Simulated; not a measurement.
**The substitutional impurity C_Sr in SrO (Fm-3m) at charge −1**

One charge state (−1) of a substitutional impurity in SrO (Fm-3m), run in a cell of 54 host atoms with 1 Sr taken out and 1 C put in.

Method: plane-wave PAW DFT, r2SCAN; relaxation and single points of a defect supercell at fixed charge in a uniform background.

### Step 1. The starting structure

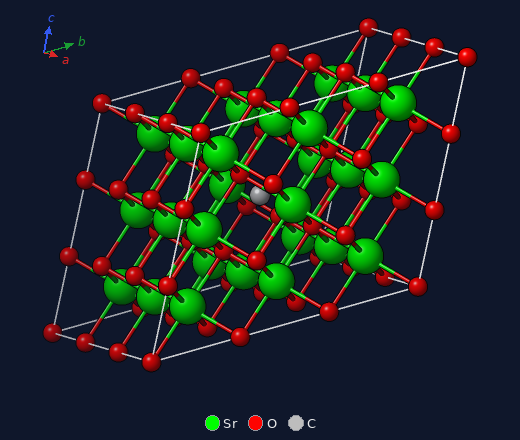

The cell as given, slightly off an axis (strontium green, oxygen red, carbon light grey). Bonds to atoms that aren't drawn are left out. Some periodic images of atoms are drawn too.

The cell holds 54 atoms: 26 Sr, 27 O and 1 C. Cell: a = 10.947 Å, b = 10.947 Å, c = 10.947 Å, α = 60.0°, β = 60.0°, γ = 60.0°. It derives from SrO (space group Fm-3m). Nearest the centre at fractional (0.500, 0.500, 0.500): C27 at 0.00 Å, O30 at 2.58 Å, O36 at 2.58 Å, O52 at 2.58 Å, O48 at 2.58 Å, O46 at 2.58 Å, O34 at 2.58 Å, Sr11 at 3.65 Å. The cell carries charge −1.

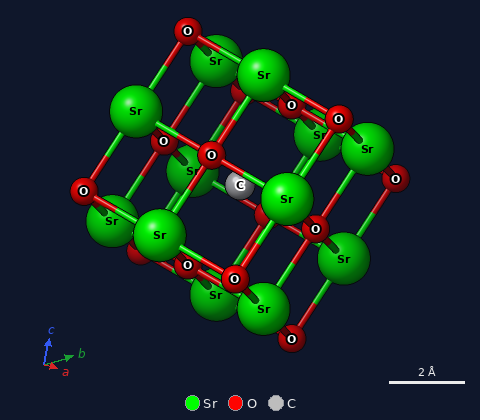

The atoms within 5 Å of the centre.

Coordinates:

```xyz
54
Lattice="0.0000 7.7404 7.7404 7.7404 0.0000 7.7404 7.7404 7.7404 0.0000" Properties=species:S:1:pos:R:3 pbc="T T T"
Sr    2.5801    2.5801    2.5801
O     0.0000    0.0000    0.0000
Sr    5.1603    5.1603    2.5801
O     2.5801    2.5801    0.0000
Sr    7.7404    7.7404    2.5801
O     5.1603    5.1603    0.0000
Sr    5.1603    2.5801    5.1603
O     2.5801    0.0000    2.5801
Sr    7.7404    5.1603    5.1603
O     5.1603    2.5801    2.5801
Sr   10.3205    7.7404    5.1603
O     7.7404    5.1603    2.5801
Sr    7.7404    2.5801    7.7404
O     5.1603    0.0000    5.1603
Sr   10.3205    5.1603    7.7404
O     7.7404    2.5801    5.1603
Sr   12.9007    7.7404    7.7404
O    10.3205    5.1603    5.1603
Sr    2.5801    5.1603    5.1603
O     0.0000    2.5801    2.5801
Sr    5.1603    7.7404    5.1603
O     2.5801    5.1603    2.5801
Sr    7.7404   10.3205    5.1603
O     5.1603    7.7404    2.5801
Sr    5.1603    5.1603    7.7404
O     2.5801    2.5801    5.1603
C     7.7404    7.7404    7.7404
O     5.1603    5.1603    5.1603
Sr   10.3205   10.3205    7.7404
O     7.7404    7.7404    5.1603
Sr    7.7404    5.1603   10.3205
O     5.1603    2.5801    7.7404
Sr   10.3205    7.7404   10.3205
O     7.7404    5.1603    7.7404
Sr   12.9007   10.3205   10.3205
O    10.3205    7.7404    7.7404
Sr    2.5801    7.7404    7.7404
O     0.0000    5.1603    5.1603
Sr    5.1603   10.3205    7.7404
O     2.5801    7.7404    5.1603
Sr    7.7404   12.9007    7.7404
O     5.1603   10.3205    5.1603
Sr    5.1603    7.7404   10.3205
O     2.5801    5.1603    7.7404
Sr    7.7404   10.3205   10.3205
O     5.1603    7.7404    7.7404
Sr   10.3205   12.9007   10.3205
O     7.7404   10.3205    7.7404
Sr    7.7404    7.7404   12.9007
O     5.1603    5.1603   10.3205
Sr   10.3205   10.3205   12.9007
O     7.7404    7.7404   10.3205
Sr   12.9007   12.9007   12.9007
O    10.3205   10.3205   10.3205
```

Screening for the image-charge correction: ε∞ = 3.86, ε0 = 21.43, computed on the host (DFPT, PBEsol, on the r2SCAN cell), and a cell off the functional's own equilibrium shifts the ionic part.

The cell's shortest repeat is 10.9 Å.

The run is spin-polarised, with the moment locked to 1 μB.

### Step 2. Geometry, r2SCAN

Each atom starts 0.05 Å or so off its site in a random direction: a symmetric start keeps its symmetry, and would miss off-centre moves and Jahn–Teller distortions. Forces are taken at one point at (¼, ¼, ¼). The cell holds 1 electron more than the neutral one, with a uniform background that keeps it neutral on the whole. The electron count is odd, so at least one spin is unpaired; this run locks the moment at 1 μB.

qm1_M1.relax/input.yaml

```yaml
crystal:
  lattice:
    - [0.0, 2.58013597, 2.58013597]
    - [2.58013597, 0.0, 2.58013597]
    - [2.58013597, 2.58013597, 0.0]
  atoms:
    - { symbol: Sr, position: [0.5, 0.5, 0.5] }
    - { symbol: O, position: [0.0, 0.0, 0.0] }
  supercell: [3, 3, 3]
  defects: [{ substitution: { at: 26, symbol: C } }]
total_charge: -1
basis:
  ecutwfc: 500
  xc_grid: 2
hamiltonian:
  xc: r2scan
  pseudopotentials: { kind: paw, paw: { folder: soft_1 } }
kpoints:
  mp_grid: { grid: [1, 1, 1], shift: [0.25, 0.25, 0.25] }
magnetization:
  spin_polarized: true
  initial_magnetization: 1
  spin_locking: { lock_magnetization: hard }
scf:
  occupations: { method: fixed }
  max_iter: 80
output:
  forces: true
  charged_corrections: { epsilon: 3.86, static_epsilon: 21.43 }
relax:
  f_tol: 0.02
  max_steps: 80
  random_displacement: { amplitude: 0.05, seed: 3465 }
checkpoint:
  write: "../qm1_M1.relax.run"
  compress: false
  write_wavefunctions: true
  write_every: 100000
```

Launch:

```sh
$ dft run input.yaml --threads 8 --pin off --max-ram 15073MiB --backend cpu --events-out ev --progress --plain --runs-dir out
```

Numbers of over 12 decimals in the logs are rounded to 6 here.

Output:

```text
[... repeated set-up lines and file paths are left out, and long positions are rounded to six places ...]
Warning: This run holds its total moment fixed (magnetization.spin_locking.lock_magnetization: hard) and mixes its density by anderson or broyden (scf.mixing.algorithm, typed or taken by auto). [...]
Engine: dft, aarch64-unknown-linux-gnu
Pseudopotentials: kind: paw
Pseudopotential: Sr, paw, valence charge 10, recommended cutoff 500 eV (meta_gga), soft_1/Sr.paw
Pseudopotential: O, paw, valence charge 6, recommended cutoff 500 eV (meta_gga), soft_1/O.paw
Pseudopotential: C, paw, valence charge 4, recommended cutoff 500 eV (meta_gga), soft_1/C.paw
Functional definition: r2SCAN
  parameter k0 = 0.174
  parameter k1 = 0.065
  parameter a1 = 4.9479
  exchange = r2scan_x(k0 = k0, k1 = k1, a1 = a1)
  correlation = r2scan_c
Crystal: 54 atoms, lattice volume = 927.516 Å³
Basis set: ecut = 500 eV, 23505 PW (Γ), exchange–correlation on 160×160×160 points (8 copies of the dense FFT grid, shifted against one another)
Bands: 268, of which v1, the nominal top of the filled ones, is band 214 counted from 1 (213 counted from 0)
Symmetry: 1 space group operations
k-points: 1
Non-local potential: Sr, projectors of the file, l = 0: 3, l = 1: 2, l = 2: 2
Non-local potential: O, projectors of the file, l = 0: 2, l = 1: 2, l = 2: 1
Non-local potential: C, projectors of the file, l = 0: 2, l = 1: 2, l = 2: 1
PAW form: soft (Blöchl's): semilocal exchange-correlation on the pseudo side does not see the compensation charge
PAW frozen core: Sr, regenerated for the run's functional (the file was generated under x = pbe(κ = 0.804, μ = 0.219515), c = pbe(β = 0.066725))
PAW frozen core: O, regenerated for the run's functional (the file was generated under x = pbe(κ = 0.804, μ = 0.219515), c = pbe(β = 0.066725))
PAW frozen core: C, regenerated for the run's functional (the file was generated under x = pbe(κ = 0.804, μ = 0.219515), c = pbe(β = 0.066725))
PAW one-centre angular grid: Sr, 302 points (default); XC on 160 Gauss nodes
PAW one-centre angular grid: O, 302 points (default); XC on 160 Gauss nodes
PAW one-centre angular grid: C, 302 points (default); XC on 219 of its mesh's 2255 points in the sphere
Initial density: superposition of atomic densities (chi_scale 0.1, normalization cell, long waves kept (reshape's long-wave potential 0.31 eV rms))
Starting moments: Σ|m| = 1 μB on 54 of 54 sites
Initial wavefunctions: pseudopotential atomic-orbital guess
Functional: x = r2scan, c = r2scan; τ floored in thin density (d = 2e-4 eV/Å³)
SCF iter   1: F=—  HF=-108111.278114 eV  |F-HF|=—  |Δ(HF+E_count)|=         —  Δρ=4.11e-2 (↑4.11e-2 ↓4.04e-2)  dr2=7.52e1  dr2_τ=6.15e-1  dr2_m=9.95e-3  M=1.000 μB ∫|m|=1.019 μB  β_m=1.20  ethr=3.10e-3  ⟨swp⟩=14.0  Hψ=3160  notcnv=0  defer=108
preconditioner: auto → Resta (q_TF=auto, 2.397 Å⁻¹)  ε∞=3.2  [insulator: Δε(μ)=0.009 eV  Ē_g=15.798 eV  n_scr=180 (ndim 8)  ℏωp=23.6 eV  f_vac=0.000  ε∞_Penn≈3.2]
spin=Collinear: Resta preconditioning applied to the charge; magnetization (m = ρ↑ − ρ↓) channel mixes plain (no charge-response kernel on spin).
SCF iter   2: F=—  HF=-108102.433243 eV  |F-HF|=—  |Δ(HF+E_count)|=    8.84e0  Δρ=1.69e-2 (↑1.69e-2 ↓1.69e-2)  dr2=1.70e1  dr2_τ=2.02e-1  dr2_m=7.81e-4  M=1.000 μB ∫|m|=1.108 μB  β_m=1.20  ethr=3.10e-3  ⟨swp⟩=4.0  Hψ=1129  notcnv=0  defer=104  κ⁻¹=1.0e0(r=1)
SCF iter   3: F=—  HF=-108102.865536 eV  |F-HF|=—  |Δ(HF+E_count)|=   4.32e-1  Δρ=1.73e-2 (↑1.73e-2 ↓1.02e-2)  dr2=7.13e0  dr2_τ=1.68e-1  dr2_m=4.08e-1  M=1.000 μB ∫|m|=1.210 μB  β_m=1.20  ethr=3.10e-3  ⟨swp⟩=4.0  Hψ=753  notcnv=0  defer=104  κ⁻¹=2.7e-1(r=2)
SCF iter   4: F=—  HF=-108103.610876 eV  |F-HF|=—  |Δ(HF+E_count)|=   7.45e-1  Δρ=1.12e-2 (↑1.12e-2 ↓8.51e-3)  dr2=3.55e0  dr2_τ=3.43e-2  dr2_m=9.05e-2  M=1.000 μB ∫|m|=1.174 μB  β_m=1.20  ethr=1.67e-3  ⟨swp⟩=3.0  Hψ=746  notcnv=0  defer=105  κ⁻¹=9.7e-3(r=3)
SCF iter   5: F=—  HF=-108103.777818 eV  |F-HF|=—  |Δ(HF+E_count)|=   1.67e-1  Δρ=6.95e-3 (↑6.95e-3 ↓6.55e-3)  dr2=9.00e-1  dr2_τ=6.10e-2  dr2_m=2.18e-1  M=1.000 μB ∫|m|=1.412 μB  β_m=1.20  ethr=8.32e-4  ⟨swp⟩=3.0  Hψ=857  notcnv=0  defer=105  κ⁻¹=5.2e-3(r=4)
SCF iter   6: F=—  HF=-108104.479784 eV  |F-HF|=—  |Δ(HF+E_count)|=   7.02e-1  Δρ=3.72e-3 (↑3.72e-3 ↓2.82e-3)  dr2=3.29e-1  dr2_τ=6.35e-3  dr2_m=3.45e-2  M=1.000 μB ∫|m|=1.262 μB  β_m=1.20  ethr=2.11e-4  ⟨swp⟩=2.5  Hψ=825  notcnv=0  defer=105  κ⁻¹=4.2e-3(r=5)
SCF iter   7: F=—  HF=-108104.554885 eV  |F-HF|=—  |Δ(HF+E_count)|=   7.51e-2  Δρ=1.62e-3 (↑1.62e-3 ↓1.30e-3)  dr2=6.50e-2  dr2_τ=8.90e-4  dr2_m=1.88e-3  M=1.000 μB ∫|m|=1.190 μB  β_m=1.20  ethr=7.70e-5  ⟨swp⟩=3.0  Hψ=682  notcnv=0  defer=105  κ⁻¹=4.7e-4(r=6)
SCF iter   8: F=—  HF=-108104.564676 eV  |F-HF|=—  |Δ(HF+E_count)|=   9.79e-3  Δρ=1.12e-3 (↑1.12e-3 ↓7.76e-4)  dr2=1.72e-2  dr2_τ=2.56e-4  dr2_m=7.52e-4  M=1.000 μB ∫|m|=1.182 μB  β_m=1.20  ethr=1.52e-5  ⟨swp⟩=4.5  Hψ=619  notcnv=0  defer=105  κ⁻¹=9.6e-5(r=7)
SCF iter   9: F=—  HF=-108104.573495 eV  |F-HF|=—  |Δ(HF+E_count)|=   8.82e-3  Δρ=1.11e-3 (↑1.11e-3 ↓6.05e-4)  dr2=1.38e-2  dr2_τ=9.05e-5  dr2_m=6.60e-4  M=1.000 μB ∫|m|=1.176 μB  β_m=1.20  ethr=4.03e-6  ⟨swp⟩=3.0  Hψ=746  notcnv=0  defer=105  κ⁻¹=1.0e-5(r=8)
SCF iter  10: F=—  HF=-108104.575375 eV  |F-HF|=—  |Δ(HF+E_count)|=   1.88e-3  Δρ=1.12e-3 (↑1.12e-3 ↓6.06e-4)  dr2=1.33e-2  dr2_τ=7.15e-5  dr2_m=6.18e-4  M=1.000 μB ∫|m|=1.166 μB  β_m=1.20  ethr=3.23e-6  ⟨swp⟩=3.5  Hψ=615  notcnv=0  defer=105  κ⁻¹=2.5e-6(r=8)
SCF iter  11: F=—  HF=-108104.577269 eV  |F-HF|=—  |Δ(HF+E_count)|=   1.89e-3  Δρ=1.09e-3 (↑1.09e-3 ↓6.03e-4)  dr2=1.28e-2  dr2_τ=6.49e-5  dr2_m=5.51e-4  M=1.000 μB ∫|m|=1.156 μB  β_m=1.20  ethr=3.11e-6  ⟨swp⟩=3.5  Hψ=615  notcnv=0  defer=104  κ⁻¹=4.1e-6(r=8)
SCF iter  12: F=—  HF=-108104.578229 eV  |F-HF|=—  |Δ(HF+E_count)|=   9.60e-4  Δρ=8.77e-4 (↑8.77e-4 ↓5.19e-4)  dr2=6.64e-3  dr2_τ=7.46e-5  dr2_m=1.48e-3  M=1.000 μB ∫|m|=1.113 μB  β_m=1.20  ethr=3.01e-6  ⟨swp⟩=6.5  Hψ=1041  notcnv=0  defer=105  κ⁻¹=3.1e-6(r=8)
SCF iter  13: F=—  HF=-108104.581738 eV  |F-HF|=—  |Δ(HF+E_count)|=   3.51e-3  Δρ=8.47e-4 (↑8.47e-4 ↓3.95e-4)  dr2=6.61e-3  dr2_τ=5.76e-5  dr2_m=1.05e-3  M=1.000 μB ∫|m|=1.135 μB  β_m=1.20  ethr=1.56e-6  ⟨swp⟩=5.0  Hψ=1150  notcnv=0  defer=105  κ⁻¹=2.6e-5(r=8)
SCF iter  14: F=—  HF=-108104.584479 eV  |F-HF|=—  |Δ(HF+E_count)|=   2.74e-3  Δρ=2.75e-4 (↑2.75e-4 ↓1.67e-4)  dr2=6.76e-4  dr2_τ=1.14e-5  dr2_m=2.08e-4  M=1.000 μB ∫|m|=1.116 μB  β_m=1.20  ethr=1.55e-6  ⟨swp⟩=4.5  Hψ=871  notcnv=0  defer=105  κ⁻¹=4.2e-5(r=8)
[...]
SCF iter   3: F=—  HF=-108109.555393 eV  |F-HF|=—  |Δ(HF+E_count)|=   1.51e-5  Δρ=5.81e-5 (↑5.81e-5 ↓5.74e-5)  dr2=7.16e-5  dr2_τ=8.07e-7  dr2_m=8.16e-8  M=1.000 μB ∫|m|=1.109 μB  β_m=1.20  ethr=3.77e-8  ⟨swp⟩=2.5  Hψ=734  notcnv=0  defer=101  κ⁻¹=2.1e-2(r=2)
SCF iter   4: F=—  HF=-108109.557153 eV  |F-HF|=—  |Δ(HF+E_count)|=   1.76e-3  Δρ=1.71e-5 (↑1.49e-5 ↓1.71e-5)  dr2=5.39e-6  dr2_τ=6.60e-8  dr2_m=1.97e-7  M=1.000 μB ∫|m|=1.109 μB  β_m=1.20  ethr=1.68e-8  ⟨swp⟩=3.0  Hψ=813  notcnv=0  defer=100  κ⁻¹=2.6e-3(r=3)
SCF iter   5: F=—  HF=-108109.557155 eV  |F-HF|=—  |Δ(HF+E_count)|=   2.62e-6  Δρ=8.83e-6 (↑8.83e-6 ↓8.49e-6)  dr2=1.86e-6  dr2_τ=1.77e-8  dr2_m=1.60e-8  M=1.000 μB ∫|m|=1.109 μB  β_m=1.20  ethr=1.26e-9  ⟨swp⟩=3.0  Hψ=813  notcnv=0  defer=100  κ⁻¹=6.6e-4(r=4)
SCF iter   6: F=—  HF=-108109.557156 eV  |F-HF|=—  |Δ(HF+E_count)|=   3.68e-7  Δρ=4.98e-6 (↑4.98e-6 ↓3.98e-6)  dr2=4.92e-7  dr2_τ=4.31e-9  dr2_m=9.23e-9  M=1.000 μB ∫|m|=1.109 μB  β_m=1.20  ethr=4.36e-10  ⟨swp⟩=2.0  Hψ=811  notcnv=0  defer=100  κ⁻¹=2.1e-4(r=5)
SCF iter   7: F=—  HF=-108109.557156 eV  |F-HF|=—  |Δ(HF+E_count)|=   1.47e-7  Δρ=2.27e-6 (↑2.27e-6 ↓2.16e-6)  dr2=1.08e-7  dr2_τ=7.31e-10  dr2_m=5.55e-10  M=1.000 μB ∫|m|=1.109 μB  β_m=1.20  ethr=1.15e-10  ⟨swp⟩=3.0  Hψ=838  notcnv=0  defer=100  κ⁻¹=1.9e-5(r=6)
SCF iter   8: F=-108109.557156 eV  HF=-108109.557156 eV  |F-HF|=7.68e-9  |Δ(HF+E_count)|=   1.66e-8  Δρ=1.17e-6 (↑1.02e-6 ↓1.17e-6)  dr2=2.34e-8  dr2_τ=2.48e-10  dr2_m=5.05e-10  M=1.000 μB ∫|m|=1.109 μB  ethr=2.34e-11  ⟨swp⟩=4.5  Hψ=1486  notcnv=0
SCF 15 converged in 8 iterations: F = -108109.557156 eV  dr2 = 2.34e-8
relax step  15: F+E_penalty+E_count = -108109.55715575 eV  Δ(F+E_penalty+E_count) = -2.598e-4 eV  max|allowed force component| = 8.679e-3 eV/Å  Δτ_max = 0.0070 Å  (8 SCF iters, accepted)
NSCF: frozen V_eff on 1 k-points
the band table was solved once a step of the walk had ended and its energy, with any forces and stress, was formed, with the checks that follow a solve (2878 applications of the Hamiltonian). They found nothing against the state; [...]
iter 1 solved again at ethr=5.51e-12 eV; its pass at ethr=3.10e-3 eV (dr2=2.35e-8 eV) is discarded
SCF iter   1: F=—  HF=-108109.557156 eV  |F-HF|=—  |Δ(HF+E_count)|=         —  Δρ=1.17e-6 (↑1.02e-6 ↓1.17e-6)  dr2=2.34e-8  dr2_τ=2.48e-10  dr2_m=5.05e-10  M=1.000 μB ∫|m|=1.109 μB  β_m=1.20  ethr=5.51e-12  ⟨swp⟩=2.5  Hψ=1764  notcnv=0
SCF iter   2: F=-108109.557156 eV  HF=-108109.557156 eV  |F-HF|=4.74e-9  |Δ(HF+E_count)|=   6.72e-9  Δρ=8.09e-7 (↑6.35e-7 ↓8.09e-7)  dr2=1.05e-8  dr2_τ=1.13e-10  dr2_m=2.54e-10  M=1.000 μB ∫|m|=1.109 μB  ethr=5.49e-12  ⟨swp⟩=3.0  Hψ=1058  notcnv=0
SCF 16 converged in 2 iterations: F = -108109.557156 eV  dr2 = 1.05e-8
NSCF: frozen V_eff on 1 k-points
the band table was solved once a step of the walk had ended and its energy, with any forces and stress, was formed, with the checks that follow a solve (1907 applications of the Hamiltonian). They found nothing against the state; [...]
SCF converged after 2 iterations
Stability not checked: this state was not tested for a lower state beside it, because the mixer in use, unlike msr1, does not test its closes by its own steps (another_mixer; see scf.mixing.algorithm and scf.lower_state_search)
Magnetization: 1.0000 μB (214.0000 up, 213.0000 down)
Absolute magnetization: 1.1089 μB (∫|ρ↑−ρ↓|, with the PAW one-centre terms)
Spin contamination: 0.0058 ħ² per cell (⟨S²⟩ above its minimum at these occupations)
Per-site moments (μB) at R_I (Å): [(3.953900194930833e-5, 1.057341), (-0.00016058, 1.009791), (1.633615207048255e-5, 1.060105), [... 51 left out ...]
Free energy (F): -108109.557156 eV
Harris-Foulkes:  -108109.557156 eV  (|F-HF|=4.74e-9)
Internal energy: -108109.557156 eV  (E = F + TS)
E sigma→0 (E₀):  -108109.557156 eV
Fermi energy:    9.025950 (↑ 9.025950, ↓ 7.505003) eV
--- Per-component energies (eV) ---
  E_band       = -1986.942970
  E_kinetic    = 10814.140681
  E_local      = -24292.845323  (includes V_loc(G=0)·N_el)
  E_nonlocal   = 7471.826955
  E_hartree    = 6644.143446
  E_xc         = -6314.385844
  E_vxc        = -7347.617184  (∫ρ·V_xc dr)
  E_paw        = -75050.968940  (= ΣΔE_a)
  E_vpaw       = -2343.148853  (= ΣTr[D̂ρ^β])
  E_aug_tail   = 0.007300  (compensation charges beyond the density's cutoff)
  E_vtau       = 422.406546  (kinetic-family band-sum trace: ∫τ·v_τ [+ j·A + Jᵃ·Aᵃ] dr)
  E_ewald      = -27376.791305
  E_core_change = -4.684125  (= ΣΔE_core)
  E_smearing   = -0.000000  (= −TS)
  E_closure    = 0.000000  (closes the sum)
  E_deformation_potential = -18.131654  (in the stress; not in F)
  Σ components = -108109.557156   (vs F -108109.557156, Δ=0.00e0)
--- Forces (eV/Å), atoms counted from 1 ---
  atom   1  Sr     0.00104809    -0.00033828     0.00040968
  atom   2  O     -0.00206063     0.00174547    -0.00056244
  [... 6 atoms left out ...]
  atom   9  Sr    -0.00032401    -0.00072567     0.00027319
  [... 1 atom left out ...]
  atom  11  Sr     0.00108594    -0.00029195     0.00344649
  [... 3 atoms left out ...]
  atom  15  Sr    -0.00102594     0.00007833     0.00037621
  [... 11 atoms left out ...]
  atom  27  C     -0.00044159     0.00281998     0.00346707
  [... 2 atoms left out ...]
  atom  30  O      0.00061954    -0.00371496    -0.00566638
  [... 3 atoms left out ...]
  atom  34  O      0.00123843     0.00332095     0.00142129
  [... 1 atom left out ...]
  atom  36  O     -0.00272955     0.00319534     0.00013441
  [... 9 atoms left out ...]
  atom  46  O     -0.00110148     0.00036968    -0.00043296
  [... 1 atom left out ...]
  atom  48  O      0.00303932    -0.00254277     0.00046384
  [... 3 atoms left out ...]
  atom  52  O      0.00079407     0.00301471    -0.00107322
  [... 2 atoms left out ...]
  max |Σ_I F_I| component: 2.11e-3 eV/Å
--- Charged-cell corrections in eV (Makov–Payne, q = -1.000 e, ε = 21.430) ---
  F (periodic)     = -108109.557156  (uncorrected; the corrections below are reported, never added to it)
  E_corr1          = +0.099502  (monopole, q²α_M/2εL)
  F Makov-Payne    = -108109.457654  (F + E_corr1; no measured alignment; for a localised charge, not one spread in a band: unchecked)
  no potential alignment in this run, which stands beside a crystal: run the host's input off dft write-host-input, and read the two finished runs by dft place-levels (neither reads a slab, a wire or a sheet, whose cell leaves a vacuum)
--- Band table (eV) ---
  k-point 0 ↑: bands = ["-26.3182", "-26.2938", "-26.2668", "-26.2603", [... 260 left out ...] "15.2788", "15.3110", "15.3559", "15.4968"]
  k-point 0 ↓: bands = ["-26.3170", "-26.2931", "-26.2601", "-26.2552", [... 260 left out ...] "15.2931", "15.3228", "15.3669", "15.5297"]
--- Relaxed structure (15 steps of the walk, 14 accepted, 0 SCFs on fresh bases) ---
  F+E_penalty+E_count = -108109.55715575 eV   max|allowed force component| = 8.679e-3 eV/Å
  atoms:
    - { symbol: Sr, position: [0.165909, 0.168477, 0.162606] }
    - { symbol: O, position: [-0.005019, 0.005219, -0.005403] }
    [... 6 atoms left out ...]
    - { symbol: Sr, position: [0.173637, 0.500555, 0.498673] }
    [... 1 atom left out ...]
    - { symbol: Sr, position: [0.175372, 0.500068, 0.822359] }
    [... 3 atoms left out ...]
    - { symbol: Sr, position: [0.178179, 0.822175, 0.497856] }
    [... 11 atoms left out ...]
    - { symbol: C, position: [0.588969, 0.411617, 0.593354] }
    [... 2 atoms left out ...]
    - { symbol: O, position: [0.310977, 0.318570, 0.680091] }
    [... 3 atoms left out ...]
    - { symbol: O, position: [0.318284, 0.681917, 0.317403] }
    [... 1 atom left out ...]
    - { symbol: O, position: [0.319071, 0.681158, 0.682402] }
    [... 9 atoms left out ...]
    - { symbol: O, position: [0.682729, 0.317595, 0.319845] }
    [... 1 atom left out ...]
    - { symbol: O, position: [0.674718, 0.325438, 0.669246] }
    [... 3 atoms left out ...]
    - { symbol: O, position: [0.681538, 0.689545, 0.308986] }
    [... 2 atoms left out ...]
```

Elapsed: 7.6 min, on 8 threads of Arm Neoverse V1, shared host; peak memory 3.9 GiB; 59 min of CPU time.

(Part 1 of 2 ends here.)

[Logs are printed without paths, hosts, clocks, repeated set-up lines and the standing remarks that a program may print on its own settings, such as how far it seeks lower states.]

[Hosts, paths, dates, database ids (printed as entryN), source tags and the programs' standing remarks are cut or masked in the printed files.]

[A defect's name tells the site on which it was built; relaxed atoms can leave that site.]

[For some hosts the program warned that the k-mesh of the response run may be too coarse for force constants and the static dielectric constant; such warnings are not shown here.]
